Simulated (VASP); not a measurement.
# Where the states of P lie

P, trigonal, space group R3̄m (No. 166), a = 3.486 Å and c = 9.344 Å. An optB86b-vdW calculation by VASP (11 × 11 × 11 k-points). Zero is the Fermi level.

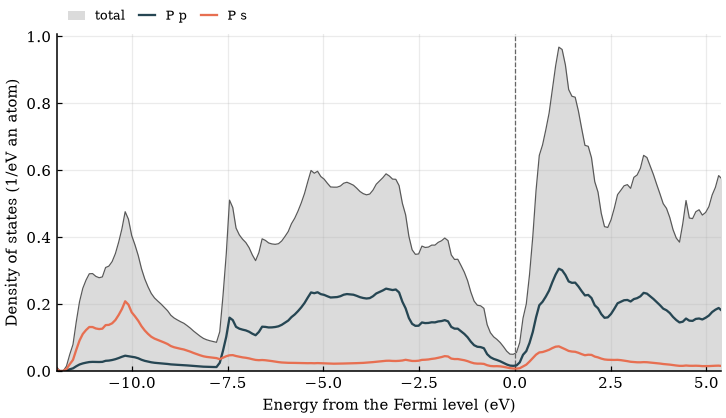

The density of states at the Fermi level is 0.052 per eV and atom. The Fermi level lies in a dip, since the 2 eV below it average 0.21. By $\gamma = \pi^2 k_B^2 N(E_F)/3$ this means an electronic heat capacity of 0.12 mJ/(mol K²) times the temperature, before electron–phonon coupling raises it. From about −11.7 eV up to zero the filled states follow one another without a break and hold 4 electrons an atom. The run's other 1 electron an atom lies deeper. What lies between the atoms' spheres is in the total alone. Whether P takes this structure at room conditions isn't tested here.

The underlying crystal structure is not the ambient form of P, or its cell was measured under non-ambient conditions.

Run time: 15 s on 2 MPI ranks of AMD EPYC 9R45 (Zen 5), shared host (VASP, SCF and DOS, optB86b-vdW, P, 2 atoms, k-mesh 11×11×11, cutoff 400 eV).
